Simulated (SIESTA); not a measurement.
# KBr: 7 runs along one coordinate

System: KBr (Fm-3m, 2 atoms in the cell).
Method: Kohn-Sham DFT of a periodic cell, PBE, SG15 1.2, converted to PSML, no spin polarisation (SIESTA 5.4.2).

The 7 runs differ only in the geometry, by an even scaling of the cell at fixed fractional positions. The structure derives from an entry of the Crystallography Open Database.

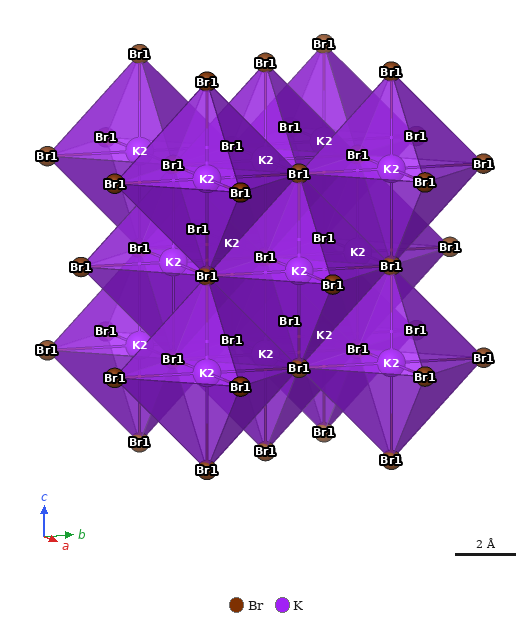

Figure 1. The structure of run 4 (polyhedral view of the cell 4 times as large as that of the calculation, set on its symmetry axes, seen slightly off an axis; polyhedra are completed across the faces of the cell; atoms are numbered from 1 in the order of the input).

**Input of run 4**
```
SystemName                      KBr
SystemLabel                     KBr
NumberOfSpecies                 2
NumberOfAtoms                   2
%block ChemicalSpeciesLabel
  1  35 Br
  2  19 K
%endblock ChemicalSpeciesLabel

LatticeConstant                 1.0 Ang
%block LatticeVectors
     0.0000000000     3.3000000000     3.3000000000
     3.3000000000     0.0000000000     3.3000000000
     3.3000000000     3.3000000000     0.0000000000
%endblock LatticeVectors
AtomicCoordinatesFormat         Fractional
%block AtomicCoordinatesAndAtomicSpecies
     0.5000000000     0.5000000000     0.5000000000  1  Br
     0.0000000000     0.0000000000     0.0000000000  2  K
%endblock AtomicCoordinatesAndAtomicSpecies

%block kgrid.MonkhorstPack
    7   0   0  0.0
    0   7   0  0.0
    0   0   7  0.0
%endblock kgrid.MonkhorstPack
XC.Functional                   GGA
XC.Authors                      PBE
PAO.BasisSize                   DZP
PAO.EnergyShift                 0.002 Ry
Mesh.Cutoff                     800 Ry
OccupationFunction              FD
ElectronicTemperature           0.05 eV
MaxSCFIterations                120
SCF.MustConverge                false
SCF.Mixer.Method                Pulay
SCF.Mixer.Weight                0.25
SCF.Mixer.History               8
SCF.DM.Tolerance                5.0e-05
SCF.H.Tolerance                 1.0e-03 eV
WriteForces                     true
Charge.Mulliken                 end
%block PAO.Basis
  K 5
  n=3 0 1
    4.024
  n=4 0 2
    9.500 0.000
  n=3 1 1
    4.801
  n=4 1 1
    9.500
  n=3 2 1
    7.000
%endblock PAO.Basis
```

Command:
```bash
siesta KBr.fdf > KBr.out 2>&1
```

Run 5 differs from it as follows:
```diff
-     0.0000000000     3.3000000000     3.3000000000
-     3.3000000000     0.0000000000     3.3000000000
-     3.3000000000     3.3000000000     0.0000000000
+     0.0000000000     3.3218549415     3.3218549415
+     3.3218549415     0.0000000000     3.3218549415
+     3.3218549415     3.3218549415     0.0000000000
```

**Results, with one run withheld**

```csv
run,volume per atom (Å³),"free energy per atom, from the lowest run given (meV)",pressure (GPa),gap on the mesh (eV)
1,33.781,22.27,1.97,4.52
2,34.500,14.50,1.51,4.47
3,35.218,8.60,1.13,4.41
4,35.937,4.32,0.78,4.36
5,36.656,?,?,?
6,37.374,0.21,0.17,4.27
7,38.093,0.00,−0.08,4.23
```

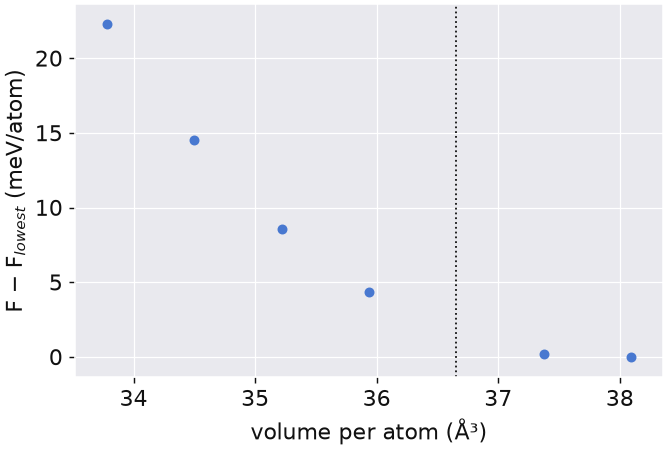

Figure 2. Free energy per atom of the runs given; the dotted line marks run 5.

What should run 5 give?

A cubic polynomial in V^(−2/3) (the Birch–Murnaghan form), fitted to the 6 runs given, misses them by at most 0.02 meV per atom. With x = V^(−2/3) − 0.09212 Å⁻², it reads F = 5.2093 + 3103.9 x + 4.6221e+05 x² + 1.4399e+06 x³ (meV per atom). At run 5 it gives 1.59 meV per atom, and the run itself gives 1.58. The slope of the fit gives a pressure −dF/dV of 0.46 GPa there, and the run prints 0.45 GPa. The fit has its minimum at 37.849 Å³ per atom, where V d²F/dV² gives 13.2 GPa: the bulk modulus at this level, since symmetry fixes the shape and the positions. The gap on the mesh goes, without turning, from 4.52 eV in run 1 to 4.23 eV in run 7; run 5 has 4.32 eV. These are gaps of this functional on this mesh, which can miss the band edges; they aren't the measured gap.

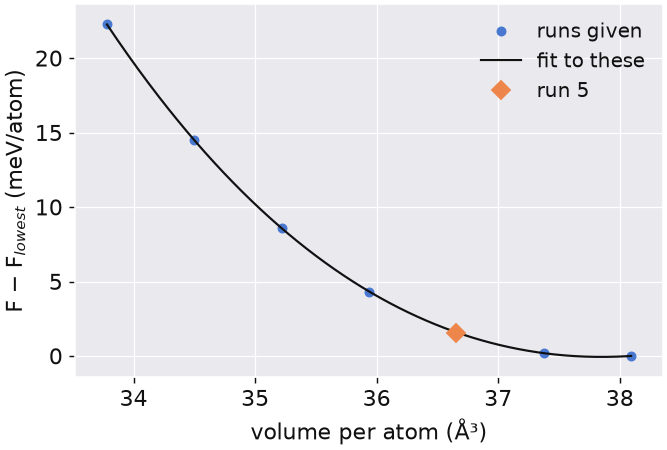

Figure 3. The fit and the withheld run.

**Some lines of the output (run 5)**
```
[...]
outcell: Cell volume (Ang**3)        :     73.3115
stepf: Fermi-Dirac step function
siesta: Etot    =     -1143.202697
siesta: FreeEng =     -1143.202697
        iscf     Eharris(eV)        E_KS(eV)     FreeEng(eV)     dDmax    Ef(eV) dHmax(eV)
siesta: E_KS(eV) =            -1143.4570
siesta: E_KS - E_eggbox =     -1143.4570
siesta: Etot    =     -1143.457036
siesta: FreeEng =     -1143.457036
siesta:         Fermi =      -4.590803
siesta: Cell volume =         73.311480 Ang**3
    Orbital volume contribution        =           2.602862 eV
```

Notes: Points of doubt noted for this run: mulliken charges of long orbitals. With a small basis of atomic orbitals these values can differ much from converged plane-wave results.

Cost: 7 timed runs behind this (PBE single point; inputs of 2 atoms) took 22 to 28 s of wall time each (median 26 s), on one thread of Arm Neoverse V2. The hosts were shared with other jobs.
